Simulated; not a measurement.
# Angle-resolved view of the (100) face of CsCl-type TiFe (8-atom slab), part 5 of 5

Wanted: the bands by layer, the work function or ionisation potential, and valence spectra of the (100) face of CsCl-type TiFe (8-atom slab).

DFT, PBEsol, plane-wave PAW, default files, scalar-relativistic.

So far, work function, upper face (eV): step 3 (relaxation) 4.28; step 4 (layer-resolved bands, DOS and potential) 4.27; step 6 (a slab without images along the normal) 4.27.

## (7) Constant-energy maps

Analysers record intensity over the zone at fixed energy, so the same weights are taken on a square grid of wave vectors.

input.yaml reads:

```yaml
crystal:
  lattice:
    - [2.976, 0.0, 0.0]
    - [0.0, 2.976, 0.0]
    - [0.0, 0.0, 23.416]
  atoms:
    - { symbol: Fe, position: [1.0, 1.0, 0.7035955358], spin: 3.0 }
    - { symbol: Ti, position: [0.5, 0.5, 0.6523234518], spin: 1.0 }
    - { symbol: Fe, position: [1.0, 1.0, 0.5866868785], spin: 3.0 }
    - { symbol: Ti, position: [0.5, 0.5, 0.5282401419], spin: 1.0 }
    - { symbol: Fe, position: [1.0, 1.0, 0.4646358181], spin: 3.0 }
    - { symbol: Ti, position: [0.5, 0.5, 0.40468056], spin: 1.0 }
    - { symbol: Fe, position: [1.0, 1.0, 0.341134267], spin: 3.0 }
    - { symbol: Ti, position: [0.5, 0.5, 0.277587974], spin: 1.0 }
magnetization:
  spin_polarized: true
kpoints:
  mp_grid: { grid: [12, 12, 1] }
scf:
  occupations: { method: fermi_dirac, width: 0.05 }
  n_extra_bands: 8
hamiltonian:
  xc: pbesol
  pseudopotentials: { kind: paw }
output:
  forces: true
  write_potential: true
  volumetric_format: []
  eigenstates:
    kpoints:
      - [0.3799986, 0.3799986, 0.0]
      - [0.4419987, 0.3799986, 0.0]
      - [-0.4960012, 0.3799986, 0.0]
      - [-0.434001, 0.3799986, 0.0]
      - [-0.3720009, 0.3799986, 0.0]
      - [-0.3100007, 0.3799986, 0.0]
      # [... 58 more points ...]
      - [0.0, -0.0620001, 0.0]
      - [0.0, 0.0, 0.0]
    e_range: [-3.0, 1.5]
    unfold:
      supercell_matrix: [[1, 0, 0], [0, 1, 0], [0, 0, 1]]
      layers:
        axis: 3
        edges: [0.106765, 0.372907, 0.406501, 0.574682, 0.619505, 0.874418]
efield:
  axis: 3
  dipole_correction: true
```

Launch:

```sh
$ dft run input.yaml --threads 4 --pin off --max-ram 14336MiB --backend cpu --events-out ev --progress --plain --runs-dir out
```

Numbers of over 12 decimals in the logs are rounded to 6 here.

The program printed:

```text
[...]
Crystal: 8 atoms, lattice volume = 207.386 Å³
Basis set: ecut = 420 eV, 3923 PW (Γ), exchange–correlation on 40×40×320 points (8 copies of the dense FFT grid, shifted against one another)
Bands: 64, of which v1, the nominal top of the filled ones, is band 56 counted from 1 (55 counted from 0)
Symmetry: 8 space group operations
k-points: 28 of 144
[...]
Starting moments: Σ|m| = 16 μB on 8 of 8 sites
[...]
SCF iter   1: F=—  HF=-27691.682623 eV  |F-HF|=—  |Δ(HF+E_count)|=         —  Δρ=1.07e-1 (↑1.07e-1 ↓8.12e-2)  dr2=7.39e1  dr2_m=1.47e1  M=4.312 μB ∫|m|=6.948 μB  β_m=0.41  ethr=3.10e-3  p=0.000 e·Å  D=6.07e-8 V/Å  ΔV_dip=-0.00 eV  dr2_dipole=9.85e0  V_vac-E_F(+/−)=7.94/7.94 eV  ⟨swp⟩=5.5  Hψ=16063  notcnv=0
[...]
SCF iter  59: F=-27690.898362 eV  HF=-27690.898362 eV  |F-HF|=6.11e-8  |Δ(HF+E_count)|=   3.94e-9  Δρ=1.58e-6 (↑1.58e-6 ↓1.19e-6)  dr2=4.39e-8  dr2_m=5.82e-10  M=0.268 μB ∫|m|=3.279 μB  ethr=9.59e-12  p=-0.019 e·Å  D=-1.69e-2 V/Å  ΔV_dip=0.40 eV  dr2_dipole=1.84e-8  V_vac-E_F(+/−)=4.27/3.87 eV  ⟨swp⟩=7.9  Hψ=24422  notcnv=0
[...]
SCF 1 converged in 59 iterations: F = -27690.898362 eV  dr2 = 4.39e-8
[...]
SCF iter   4: F=—  HF=-27690.898433 eV  |F-HF|=—  |Δ(HF+E_count)|=   1.46e-2  Δρ=5.36e-4 (↑1.59e-4 ↓5.36e-4)  dr2=1.05e-2  dr2_m=1.02e-4  M=0.271 μB ∫|m|=3.337 μB  ethr=8.93e-7  p=-0.020 e·Å  D=-1.77e-2 V/Å  ΔV_dip=0.42 eV  dr2_dipole=6.70e-3  V_vac-E_F(+/−)=4.27/3.85 eV  ⟨swp⟩=1.1  Hψ=9692  notcnv=0
[...]
SCF converged after 59 iterations
[...]
Magnetization: 0.2681 μB (56.1341 up, 55.8659 down)
Absolute magnetization: 3.2923 μB (∫|ρ↑−ρ↓|, with the PAW one-centre terms)
[...]
Per-site moments (μB) at R_I (Å): [(1.542252, 0.999383), (-0.322671, 0.999383), (0.021247, 1.035476), (-0.045259, 1.035476), (0.032269, 1.043491), (-0.020744, 1.043491), (0.056733, 1.063133), (-0.526066, 1.063133)]
Free energy (F): -27690.898362 eV
[...]
Internal energy: -27690.834619 eV  (E = F + TS)
E sigma→0 (E₀):  -27690.866490 eV
Entropy (-TS):   -0.063743 eV (-7.968 meV/atom)
Fermi energy:    6.672362 eV
Dipole field:    D = -0.017126 V/Å  (p = -0.019628 e·Å, saw-weighted, corrected)
Work function:   Φ+ = 4.2672 eV   Φ− = 3.8657 eV
[...]
--- Forces (eV/Å), atoms counted from 1 ---
  atom   1  Fe    -0.00000000     0.00000000    -0.02294602
  atom   2  Ti     0.00000000     0.00000000     0.01732312
  atom   3  Fe     0.00000000    -0.00000000     0.00372634
  atom   4  Ti     0.00000000    -0.00000000     0.00611432
  atom   5  Fe     0.00000000    -0.00000000     0.00493973
  atom   6  Ti    -0.00000000     0.00000000    -0.29498412
  atom   7  Fe    -0.00000000    -0.00000000    -0.77927875
  atom   8  Ti     0.00000000    -0.00000000     1.06515546
  max |Σ_I F_I| component: 5.01e-5 eV/Å
--- Band table (eV; the first three rows and the last of 56) ---
  k-point 0 ↑: bands = [... 52 lower, 5.8776, 5.8776, 5.9361, 5.9786, 6.2273, 6.3722, 6.9565, 7.0789, ... 4 higher]
  k-point 1 ↑: bands = [... 52 lower, 5.8572, 5.9256, 6.0089, 6.0788, 6.1172, 6.5529, 6.9333, 7.1918, ... 4 higher]
  k-point 2 ↑: bands = [... 52 lower, 5.7578, 5.8194, 5.9826, 6.0558, 6.4603, 6.7809, 7.0124, 7.4624, ... 4 higher]
  k-point 27 ↓: bands = [... 52 lower, 6.6417, 6.6654, 6.6654, 6.7855, 6.8563, 7.0174, 7.1234, 7.1524, ... 4 higher]
```

Wall time 5.3 min (4 threads of Arm Neoverse V1, shared host); peak memory 2.1 GiB.

This step gave:

| Property | Result |
| --- | --- |
| Fermi energy | 6.672 eV |
| absolute magnetization | 3.292 μB |
| site moments | 1.542, -0.3227, 0.02125, -0.04526, 0.03227, -0.02074, 0.05673, -0.5261 μB |
| work function, lower face | 3.867 eV |

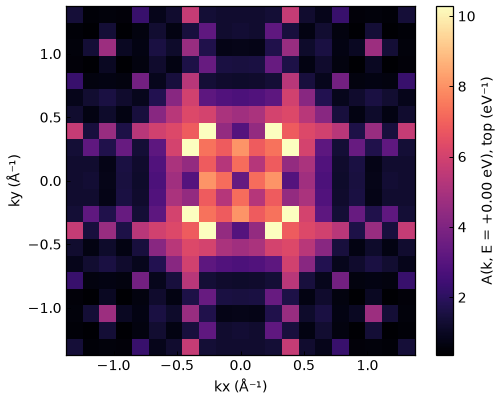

A(k, E = +0.00 eV), top over kx and ky. Zero: Fermi level; centre [0, 0, 0]; axes [1, 0, 0], [0, 1, 0].

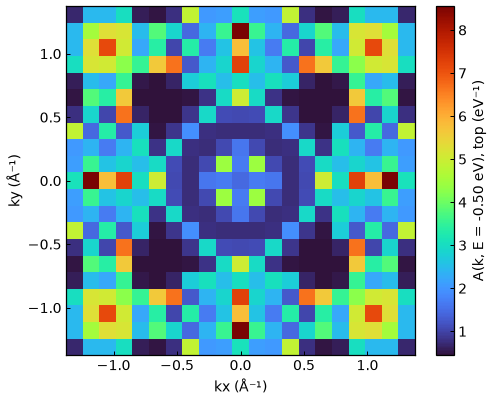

A(k, E = -0.50 eV), top over kx and ky. Zero: Fermi level; centre [0, 0, 0]; axes [1, 0, 0], [0, 1, 0].

Levels are drawn here with a half width of 0.05 eV, so heights of A(k,E) don't compare between steps with other widths.

In the map at +0.00 eV the intensity peaks 0.47 Å⁻¹ from the map's centre (the map runs past the first zone), and 34 % of the points pass 30 % of that peak; the grid step of 0.13 Å⁻¹ is coarse against sharp contours.

## (8) Summary of results

| Item | Value |
| --- | --- |
| work function | 4.27 eV (other face 3.87 eV) |
| Fe 3d centre of the filled part above −10 eV, from the plotted curve, layer 1 | -1.54 eV |
| Fe 3d centre of the filled part above −10 eV, from the plotted curve, layer 3 | -1.78 eV |
| Fe 3d centre of the filled part above −10 eV, from the plotted curve, middle | -1.85 eV |
| Ti 3d centre of the filled part above −10 eV, from the plotted curve, middle | -2.20 eV |

The Fermi level of the (100) face of CsCl-type TiFe (8-atom slab) lies 4.27 eV (other face 3.87 eV) below the vacuum. Only the strongest levels a point were stored, too few to count surface states. At 21.2 eV the valence spectrum has its highest listed peak within 8.55 eV at 1.5 eV (Fe 3d). At 1486.7 eV the valence spectrum has its highest listed peak within 8.55 eV at 1.4 eV (Fe 3d). The shell named is the one with most of the intensity, cross sections included, not always the one with most states there. In the main run, from 1486.7 eV towards hard X-rays the Fe 4s share grows by 36 points, as its cross section falls more slowly with photon energy than those of the shells it gains on. With Coulomb interaction cut along the normal, the work function stays within 0.02 eV. The state is magnetic, reached from one typed start. Small or evenly spaced maxima in the DOS and spectra can be ripples of the k-mesh or the slab's few quantum-well levels. The slab's own atoms span 10.0 Å, so bulk bands appear as a few quantum-well levels, and states of the two faces can mix. The program warns of density or levels in the vacuum in some of these runs, so vacuum levels and energy differences can be a little off.

[Logs are printed without paths, hosts, clocks, repeated set-up lines and the standing remarks that a program may print on its own settings, such as how far it seeks lower states.]

[Hosts, paths, dates, database ids (printed as entryN), source tags and the programs' standing remarks are cut or masked in the printed files.]

[Maps of the electrostatic potential energy from the program leave out the sawtooth potential of an applied field or a dipole correction, so their vacuum need not be flat; work functions include it.]
